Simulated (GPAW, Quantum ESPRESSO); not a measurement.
# Core-hole calculation of the C K edge in YNiC2 (Amm2), part 4 of 4

Do two independent programs agree on the C K edge of YNiC2 (Amm2)? The same cell and functional are run with XSpectra and with GPAW.

Quantum ESPRESSO 7.5 and GPAW 26.7.0; core-hole supercells, plane-wave PAW LDA.

So far. Step 8 (Spectrum with XCH, C atom 3 (Quantum ESPRESSO)): The total-energy difference is 286.74 eV. One term is added: -6.67 eV, since the hole is spin-paired here and a spin-polarised one costs that much less in the free atom (computed apart). The photon energy is then 280.07 eV. The functional leaves an error in such absolute values: in the free atom LDA prices this hole 2.9 eV below PBE (computed apart), and PBE is itself good to a few eV.

## Step 12: Spectrum with XCH, C atom 3 (GPAW)

Level of this step: X-ray absorption from dipole matrix elements to empty bands, plane-wave PAW LDA (GPAW).

The holes are 5.8 Å apart. The excited electron is kept in the cell, where it fills the lowest empty states and screens the hole. After the field has converged, empty bands are computed with the density fixed and the dipole matrix elements are summed.

xas.py

```python
import numpy as np
from ase import Atoms
from ase.parallel import parprint, paropen
from gpaw import GPAW, PW, FermiDirac, Mixer, MixerDif, setup_paths
from gpaw.test import gen
setup_paths.insert(0, '.')
gen('C', name='fch1s', xcname='LDA', corehole=(1, 0, 1), write_xml=True)
from gpaw.mpi import world
world.barrier()

atoms = Atoms('Y4Ni4C8',
    cell=[[-3.61051776, 4.48559162, 0],
     [3.61051776, 4.48559162, 0],
     [0, 0, -5.98246932]],
    scaled_positions=[[0, 0, 0.99686353],
     [0.25, 0.25, 0.49686353],
     [0.5, 0.5, 0.99686353],
     [0.75, 0.75, 0.49686353],
     [0.75, 0.25, 0.38656791],
     [0, 0.5, 0.88656791],
     [0.25, 0.75, 0.38656791],
     [0.5, 0, 0.88656791],
     [0.67368767, 0.17368767, 0.69678428],
     [0.92368767, 0.42368767, 0.19678428],
     [0.17368767, 0.67368767, 0.69678428],
     [0.42368767, 0.92368767, 0.19678428],
     [0.82631233, 0.32631233, 0.69678428],
     [0.07631233, 0.57631233, 0.19678428],
     [0.32631233, 0.82631233, 0.69678428],
     [0.57631233, 0.07631233, 0.19678428]],
    magmoms=[0.0, 0.0, 0.0, 0.0, 2.0, 2.0, 2.0, 2.0, 0.0, 0.0, 0.0, 0.0, 0.0, 0.0, 0.0, 0.0],
    pbc=True)
atoms.calc = calc = GPAW(legacy_gpaw=True, mode=PW(500, force_complex_dtype=True), xc='LDA', setups={8: 'fch1s'},
    kpts={'size': (3, 3, 3), 'gamma': True}, occupations=FermiDirac(0.1),
    charge=-1, mixer=MixerDif(0.05, 8, 50), maxiter=150,
    convergence={'density': 0.0001, 'eigenstates': 1e-6}, txt='scf.txt')
energy = atoms.get_potential_energy() + calc.get_reference_energy()
ef = calc.get_fermi_level()
out = dict(energy=energy, fermi=ef, forces=atoms.get_forces().tolist(), magmoms=atoms.get_magnetic_moments().tolist())
parprint(f'all-electron energy {energy:.4f} eV, Fermi level {ef:.4f} eV')
ev = np.array([[calc.get_eigenvalues(k, s) for k in range(len(calc.get_ibz_k_points()))] for s in range(calc.get_number_of_spins())])
out['homo'], out['lumo'], out['counts'] = ev[ev < ef].max(), ev[ev > ef].min(), sorted(set((ev < ef).sum((0, 2)).tolist()))
out['filled'] = (ev[:, 0] < ef).sum(1).tolist()

from ase.units import Ha
from gpaw.xas import dipole_matrix_elements
nb = int(calc.get_number_of_electrons() / 2) + 158
top, nb = nb, nb + 8 + nb // 12
nscf = calc.fixed_density(kpts={'size': (4, 4, 4), 'gamma': True}, nbands=nb,
    convergence={'bands': top, 'eigenstates': 5e-3}, maxiter=60, txt='nscf.txt')
cell = atoms.cell.array
ops = [cell.T @ U.T @ np.linalg.inv(cell.T) for U in nscf.wfs.kd.symmetry.op_scc]
E = np.arange(-6, 34, 0.1)
fwhm = np.interp(E, [4, 25], [0.9, 3.5])
Y, X, zero, highest = 0, 0, 1e9, 1e9
for spin in range(nscf.get_number_of_spins()):
    wfs = nscf.wfs
    mine = wfs.bd.get_slice()  # this rank's bands
    A = dipole_matrix_elements(wfs.setups[8])
    eps = np.zeros((wfs.kd.nibzkpts, nb))
    d = np.zeros((3, A.shape[1], wfs.kd.nibzkpts, nb), complex)
    for kpt in wfs.kpt_u:
        if kpt.s == spin and 8 in kpt.P_ani:
            eps[kpt.k, mine] = kpt.eps_n * Ha
            d[:, :, kpt.k, mine] = (kpt.weight * wfs.nspins / 2) ** 0.5 * np.inner(A, kpt.P_ani[8])
    world.sum(eps)
    world.sum(d)
    T = np.einsum('amkn,bmkn->abkn', d, d.conj()).real
    T = sum(np.einsum('ai,ijkn,bj->abkn', R, T, R) for R in ops) / len(ops)
    empty = eps > ef
    zero, highest = min(zero, eps[empty].min()), min(highest, eps[:, top - 1].min())
    lines = [(eps, T, empty)] if spin == 0 else lines + [(eps, T, empty)]
for eps, T, empty in lines:
    f = np.einsum('aakn->akn', T).reshape(3, -1)
    x = eps.ravel() - zero
    w = np.interp(x, E, fwhm) / 2.35482
    g = np.exp(-0.5 * ((E[:, None] - x) / w) ** 2) / (w * (2 * np.pi) ** 0.5)
    Y = Y + (f * empty.ravel()) @ g.T
    X = X + (f * ~empty.ravel()) @ g.T
out.update(E=E.round(2).tolist(), xas=Y.tolist(), xes=X.tolist(), zero=zero, valid=highest - zero, nk=len(eps), nb=nb)
for i in range(0, len(E), 10):
    parprint(f'{E[i]:7.2f}', *(f'{v:10.3e}' for v in Y[:, i]))
import json
with paropen('out.json', 'w') as f:
    json.dump(out, f)
```

Started as:

```console
$ OMP_NUM_THREADS=1 mpirun -n 4 gpaw python xas.py
```

Numbers of over 12 decimals in the logs are rounded to 6 here.

Output:

```text
Input parameters:
  charge: -1
  convergence: {density: 0.0001,
                eigenstates: 1e-06}
  kpts: {gamma: True,
         size: (3, 3, 3)}
  maxiter: 150
  mixer: {backend: pulay,
          beta: 0.05,
          method: difference,
          nmaxold: 8,
          weight: 50}
  mode: {ecut: 500.0,
         force_complex_dtype: True,
         name: pw}
  occupations: {fixmagmom: False,
                name: fermi-dirac,
                width: 0.1}
  setups: {8: fch1s}

Initialize ...

[... PAW data sets ...]

Reference energy: -541002.858475  # eV

Spin-polarized calculation.
Initial magnetic moment: 8.000000

[... convergence settings ...]
Symmetries present (total): 1
  [... symmetry matrices ...]

27 k-points: 3 x 3 x 3 Monkhorst-Pack grid
14 k-points in the irreducible part of the Brillouin zone
       k-points in crystal coordinates                weights
   0:     0.00000000    0.00000000    0.00000000          1/27
   1:     0.00000000    0.00000000    0.33333333          2/27
   2:     0.00000000    0.33333333   -0.33333333          2/27
   3:     0.00000000    0.33333333    0.00000000          2/27
   4:     0.00000000    0.33333333    0.33333333          2/27
   5:     0.33333333   -0.33333333   -0.33333333          2/27
   6:     0.33333333   -0.33333333    0.00000000          2/27
   7:     0.33333333   -0.33333333    0.33333333          2/27
   8:     0.33333333    0.00000000   -0.33333333          2/27
   9:     0.33333333    0.00000000    0.00000000          2/27
          ...
  13:     0.33333333    0.33333333    0.33333333          2/27

Wave functions: Plane wave expansion
  Cutoff energy: 500.000 eV
  Number of coefficients (min, max): 4906, 4933
  Pulay-stress correction: 0.000000 eV/Ang^3 (de/decut=0.000000)
  Using FFTW library
  Wavefunction extrapolation:
    Improved wavefunction reuse through dual PAW basis

Occupation numbers: Fermi-Dirac:
  width: 0.1000  # eV

Eigensolver
   Davidson(niter=2)

Densities:
  Coarse grid: 30*30*32 grid
  Fine grid: 60*60*64 grid
  Total Charge: 0.000000

Density mixing:
  Method: difference
  Backend: pulay
  Linear mixing parameter: 0.05
  old densities: 8
  Width of damping distribution: 1.1
  Damping of long wavelength oscillations: 50

[... Hamiltonian set-up ...]
Number of atoms: 16
Number of atomic orbitals: 132
Number of bands in calculation: 94
Number of valence electrons: 141
Bands to converge: occupied

... initialized

Initializing position-dependent things.

Density initialized from atomic densities
Creating initial wave functions:
  94 bands from LCAO basis set

           C        C

         C      Y C
          Ni       Ni

          CC Y     CC

               Y
         Ni       Ni

            Y

Atomic positions and initial magnetic moments

Positions:
   0 Y      0.000000    0.000000   -5.963705    ( 0.0000,  0.0000,  0.0000)
   1 Y      0.000000    2.242796   -2.972471    ( 0.0000,  0.0000,  0.0000)
   2 Y      0.000000    4.485592   -5.963705    ( 0.0000,  0.0000,  0.0000)
   3 Y      0.000000    6.728387   -2.972471    ( 0.0000,  0.0000,  0.0000)
   4 Ni    -1.805259    4.485592   -2.312631    ( 0.0000,  0.0000,  2.0000)
   5 Ni     1.805259    2.242796   -5.303865    ( 0.0000,  0.0000,  2.0000)
   6 Ni     1.805259    4.485592   -2.312631    ( 0.0000,  0.0000,  2.0000)
[...]
13 C      1.805259    2.927408   -1.177256    ( 0.0000,  0.0000,  0.0000)
  14 C      1.805259    5.170204   -4.168491    ( 0.0000,  0.0000,  0.0000)
  15 C     -1.805259    2.927408   -1.177256    ( 0.0000,  0.0000,  0.0000)

Unit cell:
           periodic     x           y           z      points  spacing
  1. axis:    yes   -3.610518    4.485592    0.000000    30     0.1875
  2. axis:    yes    3.610518    4.485592    0.000000    30     0.1875
  3. axis:    yes    0.000000    0.000000   -5.982469    32     0.1870

[...]
iter:  16  -164.060233c  -5.38  -3.49    -0.0860
iter:  17  -164.060189c  -5.86  -3.54    -0.0871
iter:  18  -164.060162c  -6.31c -3.62    -0.0881
iter:  19  -164.060112c  -5.52  -3.69    -0.0879
iter:  20  -164.060081c  -6.25c -4.19c   -0.0878

Converged after 20 iterations.

Dipole moment: (-0.004419, 0.137823, -7.855310) |e|*Ang

Total magnetic moment: (0.000000, 0.000000, -0.087843)
Local magnetic moments:
   0 Y  ( 0.000000,  0.000000,  0.008209)
   1 Y  ( 0.000000,  0.000000,  0.006507)
   2 Y  ( 0.000000,  0.000000,  0.008209)
   3 Y  ( 0.000000,  0.000000,  0.006507)
   4 Ni ( 0.000000,  0.000000,  0.017516)
   5 Ni ( 0.000000,  0.000000,  0.010127)
   6 Ni ( 0.000000,  0.000000,  0.004026)
   7 Ni ( 0.000000,  0.000000, -0.005066)
   8 C  ( 0.000000,  0.000000, -0.210878)
   9 C  ( 0.000000,  0.000000,  0.002020)
  10 C  ( 0.000000,  0.000000,  0.001176)
  11 C  ( 0.000000,  0.000000,  0.002130)
  12 C  ( 0.000000,  0.000000,  0.014725)
  13 C  ( 0.000000,  0.000000,  0.000923)
  14 C  ( 0.000000,  0.000000,  0.001125)
  15 C  ( 0.000000,  0.000000, -0.000039)

Energy contributions relative to reference atoms: (reference = -541002.858475)

Kinetic:        +94.461602
Potential:      -91.100293
External:        +0.000000
XC:            -166.533161
Entropy (-ST):   -0.166441
Local:           -0.805008
SIC:             +0.000000
--------------------------
Free energy:   -164.143301
Extrapolated:  -164.060081

Spin contamination: 0.495086 electrons
Showing only first 2 kpts
                      Up                     Down
 Kpt  Band  Eigenvalues  Occupancy  Eigenvalues  Occupancy
  0    68      8.29205    0.99998      8.26605    0.99998
  0    69      8.39414    0.99993      8.39945    0.99993
  0    70      9.55476    0.11970      9.44169    0.29639
  0    71      9.67208    0.04037      9.68113    0.03701

  1    68      8.24892    0.99998      8.21601    0.99999
  1    69      8.32025    0.99997      8.32519    0.99997
  1    70      9.84427    0.00746      9.81176    0.01030
  1    71      9.97072    0.00212      9.86726    0.00594

Fermi level: 9.35524

No gap
No difference between direct/indirect transitions

Forces in eV/Ang:
  0 Y    -0.05588   -0.03654    0.08348
  1 Y    -0.04406    0.09599    0.02290
  2 Y     0.05588   -0.03654    0.08348
  3 Y     0.04406    0.09599    0.02290
  4 Ni   -0.00000    0.23841   -0.13892
  5 Ni    0.00000   -0.32650    0.18671
  6 Ni   -0.00000   -0.04183    0.18996
[...]
13 C    -0.00000    0.08185   -0.17686
 14 C    -0.00000    0.24140   -0.02153
 15 C     0.00000    0.18416    0.06673
Scalar-relativistic atomic LDA calculation for C (Carbon, Z=6)
Core hole in 1s state (1s occupation: 1.0)
300 radial gridpoints.
|------------------------------------------------|
|------------------------------------------------|
[... the atom generator's iteration count ...]

Energy contributions:
-------------------------
Kinetic:      +26.191319
XC:            -3.250568
Potential:    -49.301465
-------------------------
Total:        -26.360713

state      eigenvalue         ekin         rmax
-----------------------------------------------
1s^1.0 :   -12.242791    17.075241        0.169
2s^2.0 :    -1.088966     2.357774        1.067
2p^2.0 :    -0.788324     2.200265        0.916
-----------------------------------------------
(units: Bohr and Hartree)

Generating PAW setup
Kinetic energy of the core from tauc = 17.083225
Cutoffs:
rc(s)=1.200
rc(p)=1.200
rc(d)=1.200
rc(vbar)=1.080
rc(comp)=1.200
rc(nct)=1.200

Kinetic energy of the core states: 17.075241
Charge: 1.0
Core electrons: 1.0
Valence electrons: 4.0
Pseudo-core charge: 0.009839
Shape function alpha=6.944
Pseudo-electron charge 3.948111
state    eigenvalue         norm
--------------------------------
2s(2) :    -1.088966     1.079442
*s    :    -0.088966
2p(2) :    -0.788324     0.889693
*p    :     0.211676
*d    :     0.000000
--------------------------------

Diagonalizing with gridspacing h=0.050

state   all-electron     PAW
-------------------------------
2s:      -1.088966    -1.089850
2p:      -0.788324    -0.789871
*d:                   -0.068511
*f:                   -0.014334
-------------------------------
all-electron energy -541166.9186 eV, Fermi level 9.3552 eV
  -6.00  1.520e-58  2.011e-59  2.594e-59
  -5.00  3.611e-42  4.889e-43  7.825e-43
  -4.00  9.313e-29  1.288e-29  2.636e-29
  -3.00  2.652e-18  3.737e-19  1.010e-18
  -2.00  8.714e-11  1.241e-11  4.608e-11
  -1.00  3.830e-06  5.248e-07  2.801e-06
  -0.00  4.458e-04  4.348e-05  3.478e-04
[...]
31.00  2.392e-04  2.956e-04  3.103e-04
  32.00  2.386e-04  3.518e-04  3.060e-04
  33.00  2.309e-04  3.808e-04  2.951e-04
```

The C K spectrum, C atom 3, excited-electron core hole (neutral cell) (energy from the lowest empty level; intensity scaled to a mean of 1 over the first 20 eV; polarised curves are means over the symmetry-equivalent atoms):

| E (eV) | isotropic | ε ∥ x | ε ∥ y | ε ∥ z |
| --- | --- | --- | --- | --- |
| -2.0 | 0.00 | 0.00 | 0.00 | 0.00 |
| -0.5 | 0.10 | 0.15 | 0.02 | 0.12 |
| 1.0 | 1.71 | 2.66 | 0.36 | 2.10 |
| 2.5 | 0.95 | 0.62 | 0.35 | 1.90 |
| 4.0 | 1.22 | 1.77 | 0.60 | 1.29 |
| 5.5 | 1.62 | 2.39 | 0.92 | 1.56 |
| 7.0 | 0.48 | 0.52 | 0.29 | 0.64 |
| 8.5 | 0.89 | 0.63 | 1.10 | 0.94 |
| 10.0 | 1.09 | 0.70 | 1.40 | 1.16 |
| 11.5 | 1.12 | 0.66 | 1.99 | 0.71 |
| 13.0 | 0.93 | 0.37 | 1.81 | 0.62 |
| 14.5 | 0.79 | 0.37 | 1.39 | 0.61 |
| 16.0 | 0.79 | 0.39 | 1.23 | 0.75 |
| 17.5 | 0.79 | 0.50 | 1.18 | 0.71 |
| 19.0 | 0.83 | 0.77 | 1.10 | 0.60 |
| 20.5 | 0.78 | 0.84 | 0.95 | 0.53 |
| 22.0 | 0.68 | 0.79 | 0.74 | 0.50 |
| 23.5 | 0.64 | 0.84 | 0.57 | 0.51 |
| 25.0 | 0.60 | 0.79 | 0.49 | 0.52 |
| 26.5 | 0.55 | 0.63 | 0.44 | 0.57 |
| 28.0 | 0.51 | 0.50 | 0.42 | 0.61 |
| 29.5 | 0.51 | 0.46 | 0.45 | 0.61 |
| 31.0 | 0.55 | 0.47 | 0.58 | 0.61 |

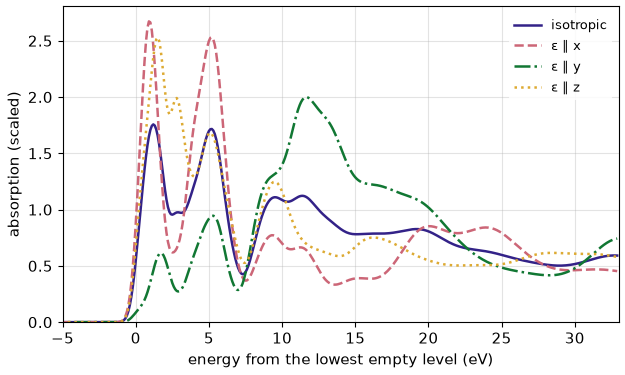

The C K edge, C atom 3, excited-electron core hole (neutral cell): main maxima at 1.2, 5.2 and 11.4 eV.

Main maxima below 24 eV (height): 1.2 eV (1.76), 5.2 eV (1.72), 9.5 eV (1.11), 11.4 eV (1.12) and 19.2 eV (0.83). 

The total-energy difference is 279.91 eV.

## Step 13: The two programs side by side

The line shapes differ (Lorentzian half width 0.4 eV up to 4 eV, rising linearly to 1.75 eV at 25 eV (not a setting of the program: the run's 0.4 eV curve was folded afterwards with a further Lorentzian above 4 eV), against Gaussian full width 0.9 eV up to 4 eV, rising linearly to 3.5 eV at 25 eV), so both get a further Gaussian of 1.5 eV full width before they are compared; the Lorentzian tails remain.

| E (eV) | XSpectra | GPAW |
| --- | --- | --- |
| -2.00 | 0.10 | 0.00 |
| -1.25 | 0.19 | 0.05 |
| -0.50 | 0.45 | 0.31 |
| 0.25 | 0.91 | 0.88 |
| 1.00 | 1.30 | 1.38 |
| 1.75 | 1.32 | 1.35 |
| 2.50 | 1.18 | 1.10 |
| 3.25 | 1.18 | 1.07 |
| 4.00 | 1.32 | 1.26 |
| 4.75 | 1.45 | 1.48 |
| 5.50 | 1.36 | 1.42 |
| 6.25 | 1.06 | 1.01 |
| 7.00 | 0.81 | 0.65 |
| 7.75 | 0.78 | 0.63 |
| 8.50 | 0.90 | 0.85 |
| 9.25 | 1.01 | 1.03 |
| 10.00 | 1.05 | 1.08 |
| 10.75 | 1.05 | 1.09 |
| 11.50 | 1.04 | 1.09 |
| 12.25 | 0.99 | 1.03 |
| 13.00 | 0.93 | 0.94 |
| 13.75 | 0.87 | 0.86 |
| 14.50 | 0.82 | 0.81 |
| 15.25 | 0.80 | 0.79 |
| 16.00 | 0.79 | 0.79 |
| 16.75 | 0.77 | 0.79 |
| 17.50 | 0.76 | 0.80 |
| 18.25 | 0.76 | 0.81 |
| 19.00 | 0.75 | 0.82 |
| 19.75 | 0.74 | 0.81 |
| 20.50 | 0.70 | 0.77 |
| 21.25 | 0.66 | 0.72 |
| 22.00 | 0.63 | 0.68 |
| 22.75 | 0.60 | 0.66 |
| 23.50 | 0.59 | 0.64 |
| 24.25 | 0.57 | 0.62 |
| 25.00 | 0.54 | 0.60 |
| 25.75 | 0.52 | 0.57 |
| 26.50 | 0.50 | 0.55 |
| 27.25 | 0.49 | 0.53 |
| 28.00 | 0.47 | 0.51 |
| 28.75 | 0.46 | 0.51 |
| 29.50 | 0.46 | 0.51 |
| 30.25 | 0.46 | 0.53 |
| 31.00 | 0.47 | 0.55 |
| 31.75 | 0.47 | 0.57 |

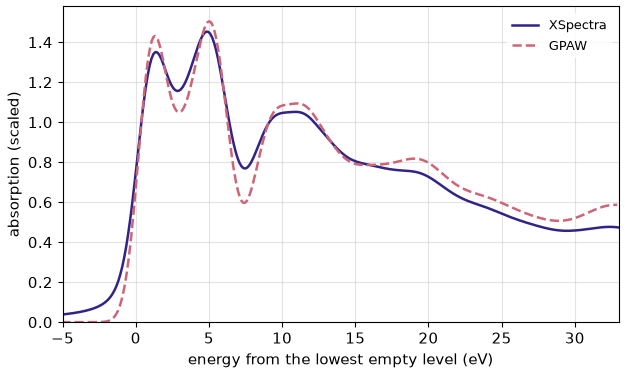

XSpectra and GPAW after a common extra broadening.

|  | XSpectra | GPAW |
| --- | --- | --- |
| k mesh of the spectrum | 5×5×5 | 4×4×4 |
| cutoff (eV) | 585 | 500 |
| highest intensity below 16 eV after the common broadening, eV (height) | 4.8 (1.45) | 5.0 (1.50) |
| zero, corrected photon energy (eV) | 280.1 | 279.9 |
| core time, hole field and spectrum | 72 min | – |

## Step 14: What the core hole does

XSpectra's curves. Both curves are counted from their own zero, so only the shift of weight within the empty states shows.

| E (eV) | no hole | XCH |
| --- | --- | --- |
| -2.0 | 0.06 | 0.08 |
| -1.0 | 0.10 | 0.16 |
| 0.0 | 0.37 | 0.67 |
| 1.0 | 0.80 | 1.48 |
| 2.0 | 1.16 | 1.17 |
| 3.0 | 0.88 | 1.05 |
| 4.0 | 0.96 | 1.20 |
| 5.0 | 1.24 | 1.57 |
| 6.0 | 1.81 | 1.18 |
| 7.0 | 1.27 | 0.62 |
| 8.0 | 0.67 | 0.72 |
| 9.0 | 0.93 | 1.05 |
| 10.0 | 1.13 | 1.05 |
| 11.0 | 1.01 | 1.11 |
| 12.0 | 1.05 | 1.11 |
| 13.0 | 0.88 | 0.98 |
| 14.0 | 0.85 | 0.84 |
| 15.0 | 0.85 | 0.81 |
| 16.0 | 0.95 | 0.82 |
| 17.0 | 0.85 | 0.81 |
| 18.0 | 0.98 | 0.75 |
| 19.0 | 1.00 | 0.84 |
| 20.0 | 1.07 | 0.86 |
| 21.0 | 0.97 | 0.71 |
| 22.0 | 0.97 | 0.61 |
| 23.0 | 0.87 | 0.64 |
| 24.0 | 0.80 | 0.68 |
| 25.0 | 0.82 | 0.56 |
| 26.0 | 0.78 | 0.54 |
| 27.0 | 0.70 | 0.52 |
| 28.0 | 0.67 | 0.47 |
| 29.0 | 0.56 | 0.41 |
| 30.0 | 0.55 | 0.47 |
| 31.0 | 0.60 | 0.47 |
| 32.0 | 0.60 | 0.55 |

With each curve scaled to its own mean, the area from −2 to 6 eV with the hole is 8.0 against 6.4, and the centre of weight from −1 to 20 eV moves by -0.7 eV: the hole pulls the absorber's empty states down.

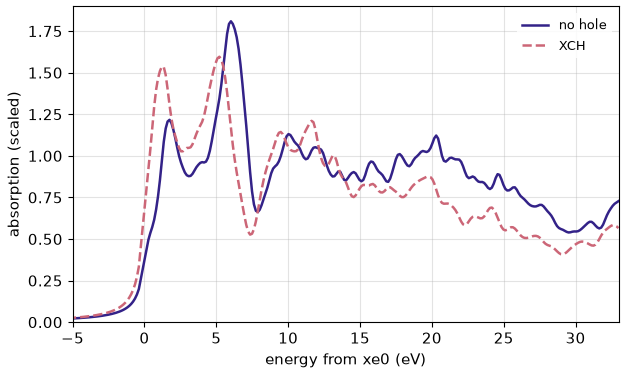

The C K edge with and without the core hole, each from its own zero; the highest intensity below 16 eV lies at 5.2 eV with the hole.

## Step 15: Outcome

* absorber and edge: C K, atom 3 of the ground-state input (counted from 1)
* surroundings: 1 C at 1.37 Å, 1 Ni at 1.93 Å and 1 Ni at 1.98 Å (distorted trigonal planar, site symmetry m)
* highest intensity below 16 eV (XSpectra, narrow line): 5.2 eV above the zero, height 1.60
* photon energy of the zero, with the added terms: 280.1 eV (raw 286.7 eV; LDA puts this hole about 3 eV below PBE, itself good to a few eV)

The two programs agree closely: 8 % r.m.s. remains over the first 14 eV after a relative shift of 0.0 eV, and their photon-energy zeros differ by 0.2 eV. In XSpectra the C K edge of atom 3, with 1 C at 1.37 Å, 1 Ni at 1.93 Å and 1 Ni at 1.98 Å (distorted trigonal planar, site symmetry m), has its highest intensity of the first 16 eV at 5.2 eV above the zero, near 285 eV in photon energy (LDA puts this hole about 3 eV below PBE, itself good to a few eV), 1.6 times the mean level of the first 20 eV (Lorentzian half width 0.4 eV). In XSpectra: With each curve scaled to its own mean, the area from −2 to 6 eV with the hole is 8.0 against 6.4, and the centre of weight from −1 to 20 eV moves by -0.7 eV: the hole pulls the absorber's empty states down. In XSpectra, at the C K edge of atom 3 polarisation matters most near 0.8 eV, where the curves differ by 1.9 on this scale. 3 further runs of this session are left out of this account as redundant. The starting moments shrank to 0.00 μB or less, so this is hardly a magnetic state. The holes are only 5.8 Å apart, so the shape is probably not converged with cell size; no larger cell was run here. The structure is a computed Materials Project entry and may be a hypothetical form.

[Banner, clock and machine lines of the logs are left out without a mark of their own.]

[Logs are printed without paths, hosts, clocks, repeated set-up lines and the standing remarks that a program may print on its own settings, such as how far it seeks lower states.]

[Hosts, paths, dates, database ids (printed as entryN), source tags and the programs' standing remarks are cut or masked in the printed files.]

[Lists of maxima count a maximum above −3 eV only where it reaches 4 % of the highest in the window and stands out from its surroundings by 2 % of it (1.5 % where it reaches 55 %); shoulders and weaker maxima are passed over, and of the rest the first, up to two pre-edge ones and the few strongest are named.]
